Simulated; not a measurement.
## Run report: Sr$_{2}$Mg, single-point calculation

The run: single-point calculation of Sr$_{2}$Mg (3 atoms in the cell). Method and program: DFT PBEsol, scalar-relativistic, plane waves, PAW, no spin polarisation.

The structure derives from a Materials Project entry.

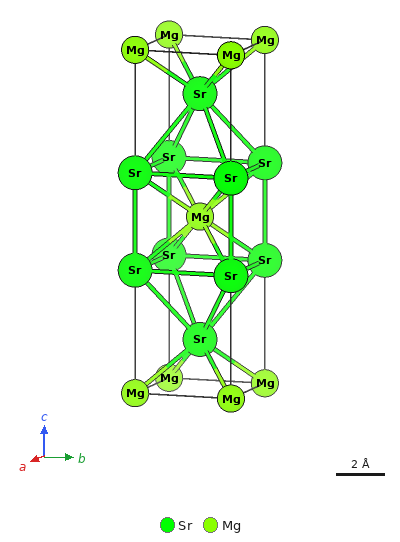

Fig. 1: The structure as given in the input (ball-and-stick view of the cell 2 times as large as that of the calculation, set on its symmetry axes, seen slightly off an axis). Near neighbours in the crystal (not all of them lie inside the picture): Sr has 4 Mg at 3.63 Å and 9 Sr at 4.12 to 4.33 Å; Mg has 8 Sr at 3.63 Å.

**Summary**

```csv
quantity,value
outcome,converged
space group (tolerance 0.01 Å),I4/mmm (139)
electrons treated,30
free energy,−8896.5708 eV
Fermi energy,5.053 eV
gap on the k-point mesh,none (metallic)
pressure,−0.94 GPa
largest force (length of the vector),0.004 eV/Å
hardware,"1 thread of Intel Xeon (Emerald Rapids), 192 GiB of memory available, shared host"
wall time,25 s
peak memory,0.7 GiB
```

**Input file**
```yaml
crystal:
  lattice:
    - [-2.11820827, 2.11820827, 7.2474875]
    - [2.11820827, -2.11820827, 7.2474875]
    - [2.11820827, 2.11820827, -7.2474875]
  atoms:
    - { symbol: Sr, position: [0.35803386, 0.35803386, 0.0] }
    - { symbol: Sr, position: [0.64196614, 0.64196614, 0.0] }
    - { symbol: Mg, position: [0.0, 0.0, 0.0] }
basis:
  ecutwfc: 420
  fft_grid_basis: typed
kpoints:
  mp_grid: { grid: [12, 12, 12] }
hamiltonian:
  xc: pbesol
scf:
  occupations: { method: gaussian, width: 0.05 }
output:
  forces: true
  stress: true
  eigenvalues: true
  bader: true
  write_density: true
  volumetric_format: npy
```

Command:
```bash
dft run input.yaml --threads 1 --pin off --max-ram 2560MiB --backend cpu --events-out ev --progress --plain --runs-dir out
```

**Output**
```
Engine: dft, x86_64-unknown-linux-gnu
Pseudopotentials: kind: paw
Pseudopotential: Sr, paw, valence charge 10, recommended cutoff 420 eV (normal), Sr.paw
Pseudopotential: Mg, paw, valence charge 10, recommended cutoff 420 eV (normal), Mg.paw
Functional definition: PBEsol
  exchange = pbesol_x
  correlation = pbesol_c
Crystal: 3 atoms, lattice volume = 130.072 Å³
Basis set: ecut = 420 eV, 2505 PW (Γ), exchange–correlation on 108×108×108 points (8 copies of the dense FFT grid, shifted against one another)
Bands: 19, of which v1, the nominal top of the filled ones, is band 15 counted from 1 (14 counted from 0)
Symmetry: 16 space group operations
Space group: I4/mmm (ITA 139), of the structure as read, at distance tolerance 5.1e-5 Å
k-points: 163 of 1728
Non-local potential: Sr, projectors of the file, l = 0: 3, l = 1: 2, l = 2: 2
Non-local potential: Mg, projectors of the file, l = 0: 3, l = 1: 2, l = 2: 1
PAW form: soft (Blöchl's): semilocal exchange-correlation on the pseudo side does not see the compensation charge
PAW frozen core: Sr, regenerated for the run's functional, and the local potential with it (the file was generated under x = pbe(κ = 0.804, μ = 0.2195149727645171), c = pbe(β = 0.06672455060314922))
PAW frozen core: Mg, regenerated for the run's functional, and the local potential with it (the file was generated under x = pbe(κ = 0.804, μ = 0.2195149727645171), c = pbe(β = 0.06672455060314922))
PAW one-centre angular grid: Sr, 110 points (default); XC on 64 Gauss nodes
PAW one-centre angular grid: Mg, 110 points (default); XC on 64 Gauss nodes
Initial density: superposition of atomic densities (neutral atoms: chi_scale 0, normalization atom), corrected by the library's trained network
Initial wavefunctions: pseudopotential atomic-orbital guess
Functional: x = pbesol(κ = 0.804, μ = 0.12345679012345678), c = pbesol(β = 0.046)
SCF iter   1: F=—  HF=-8896.571350 eV  |F-HF|=—  |Δ(HF+E_count)|=         —  Δρ=1.61e-3  dr2=4.53e-3  ethr=1.77e-3  ⟨swp⟩=8.9  Hψ=19351  notcnv=0
preconditioner: auto → Kerker (q_TF=auto, 2.137 Å⁻¹)  [metal: Δε(μ)=0.006 eV  Ē_g=2.723 eV  σ=0.050 eV  W_gap=0.07  n_scr=24 (ndim 8)  ℏωp=8.0 eV  f_vac=0.000  D(μ)=3.04/eV (n_scr^D=20)]
SCF iter   2: F=—  HF=-8896.571203 eV  |F-HF|=—  |Δ(HF+E_count)|=   1.48e-4  Δρ=8.42e-4  dr2=1.84e-3  ethr=1.51e-5  ⟨swp⟩=2.4  Hψ=6746  notcnv=0  defer=1
SCF iter   3: F=—  HF=-8896.570866 eV  |F-HF|=—  |Δ(HF+E_count)|=   3.36e-4  Δρ=2.64e-4  dr2=1.42e-4  ethr=6.13e-6  ⟨swp⟩=2.1  Hψ=5299  notcnv=0  defer=1
SCF iter   4: F=—  HF=-8896.570828 eV  |F-HF|=—  |Δ(HF+E_count)|=   3.77e-5  Δρ=9.30e-5  dr2=8.82e-6  ethr=4.74e-7  ⟨swp⟩=2.0  Hψ=5412  notcnv=0  defer=1
SCF iter   5: F=—  HF=-8896.570776 eV  |F-HF|=—  |Δ(HF+E_count)|=   5.20e-5  Δρ=2.13e-5  dr2=7.26e-7  ethr=2.94e-8  ⟨swp⟩=2.0  Hψ=5523  notcnv=0  defer=1
SCF iter   6: F=-8896.570777 eV  HF=-8896.570777 eV  |F-HF|=1.34e-9  |Δ(HF+E_count)|=   2.10e-7  Δρ=4.05e-6  dr2=2.94e-8  ethr=3.33e-10  ⟨swp⟩=7.7  Hψ=17199  notcnv=0
SCF 1 converged in 6 iterations: F = -8896.570777 eV  dr2 = 2.94e-8
  greatest PAW one-centre occupation: 1.000 electrons in one spin orbital (limit 2), on the Mg atom at site 2 (counted from 0), in its partial waves of l = 0
SCF converged after 6 iterations
Free energy (F): -8896.570777 eV
Harris-Foulkes:  -8896.570777 eV  (|F-HF|=1.34e-9)
Internal energy: -8896.566834 eV  (E = F + TS)
E sigma→0 (E₀):  -8896.568805 eV
Entropy (-TS):   -0.003943 eV (-1.314 meV/atom)
Fermi energy:    5.052563 eV
--- Per-component energies (eV) ---
  E_band       = -627.605232
  E_kinetic    = 558.209717
  E_local      = -3337.832870  (includes V_loc(G=0)·N_el)
  E_nonlocal   = 504.604482
  E_hartree    = 1055.967942
  E_xc         = -366.974308
  E_vxc        = -353.557188  (∫ρ·V_xc dr)
  E_paw        = -5570.692634  (= ΣΔE_a)
  E_vpaw       = -110.967859  (= ΣTr[D̂ρ^β])
  E_aug_tail   = -0.000005  (compensation charges beyond the density's cutoff)
  E_ewald      = -1740.176715
  E_core_change = 0.327557  (= ΣΔE_core)
  E_smearing   = -0.003943  (= −TS)
  E_closure    = -0.000000  (closes the sum)
  Σ components = -8896.570777   (vs F -8896.570777, Δ=0.00e0)
--- Forces (eV/Å), atoms counted from 1 ---
  atom   1  Sr     0.00000000    -0.00000000     0.00436629
  atom   2  Sr    -0.00000000     0.00000000    -0.00436629
  atom   3  Mg     0.00000000     0.00000000     0.00000000
  max |Σ_I F_I| component: 1.73e-18 eV/Å
--- Stress (GPa, compression-positive) ---
       -0.971246       0.000000       0.000000
        0.000000      -0.971246      -0.000000
        0.000000      -0.000000      -0.877581
  P = ⅓ Tr σ = -0.9400 GPa (-9.400 kbar)
--- Band table (eV; the first three rows and the last of 163) ---
  k-point 0: bands = ["-70.6124", "-37.5614", "-37.5520", "-37.5520", "-31.1342", "-31.1225", "-13.2374", "-13.0946", "-13.0946", "-13.0723", "-13.0723", "-13.0701", "0.6752", "3.5965", "4.1777", "6.1198", "6.3895", "7.1798", "7.5872"]
  k-point 1: bands = ["-70.6124", "-37.5614", "-37.5520", "-37.5520", "-31.1333", "-31.1221", "-13.2334", "-13.1043", "-13.1022", "-13.0821", "-13.0788", "-13.0666", "0.8119", "3.7449", "4.2126", "6.1287", "6.1669", "6.8621", "7.7673"]
  k-point 2: bands = ["-70.6124", "-37.5614", "-37.5521", "-37.5521", "-31.1306", "-31.1208", "-13.2229", "-13.1228", "-13.1224", "-13.1076", "-13.0965", "-13.0652", "1.2064", "4.1621", "4.3202", "5.7356", "6.1450", "6.4191", "7.4872"]
  k-point 162: bands = ["-70.6124", "-37.5614", "-37.5520", "-37.5520", "-31.1302", "-31.1265", "-13.1572", "-13.1524", "-13.1021", "-13.1021", "-13.0648", "-13.0648", "1.1252", "2.1713", "5.4785", "5.7389", "6.8757", "7.0278", "7.2794"]
--- Bader charges: 3 sites ---
  site symbol  charge [e]  shift [e]
     0     Sr      0.6353     0.0000
     1     Sr      0.6353     0.0000
     2     Mg     -1.2707     0.0000
  estimated error of the sums over rays = 4.0e-4 e
```
